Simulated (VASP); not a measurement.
# Density of states of BN

BN, hexagonal, space group P6₃/mmc (No. 194), a = 2.506 Å and c = 6.884 Å. A PBEsol calculation by VASP (13 × 13 × 4 k-points). The cell was relaxed with PBEsol. Zero is the top of the valence band.

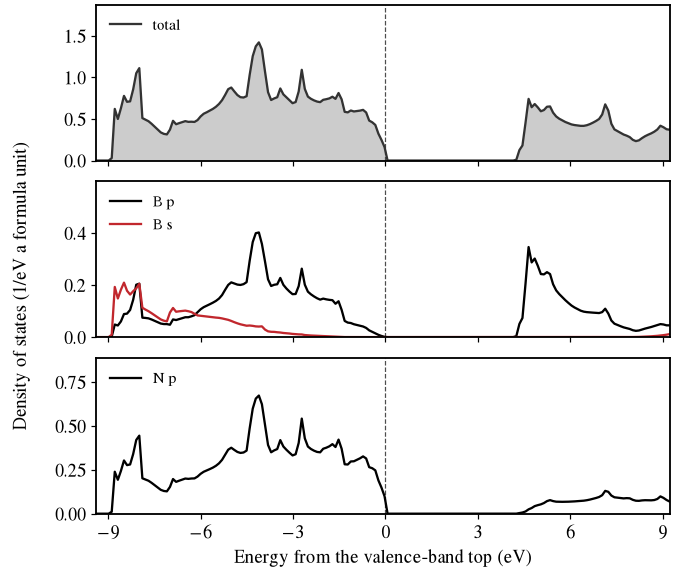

**How wide is the gap?** 4.24 eV on this mesh, 4.18 eV along a band path.

**Which orbitals make up the uppermost eV of the valence band?** Mostly N p (about 55 %).

**And the first eV of empty states?** Mainly B p (about 45 %).

Gaps from PBEsol tend to fall short of measured ones. Shares are parts of the total, and like the curves by orbital they count only what lies inside spheres round the atoms.

Cost of the run (VASP, SCF and DOS, PBEsol, BN, 4 atoms, k-mesh 13×13×4, cutoff 520 eV): 12 s of wall time on 4 MPI ranks of AMD EPYC 7R43 (Zen 3), shared host.
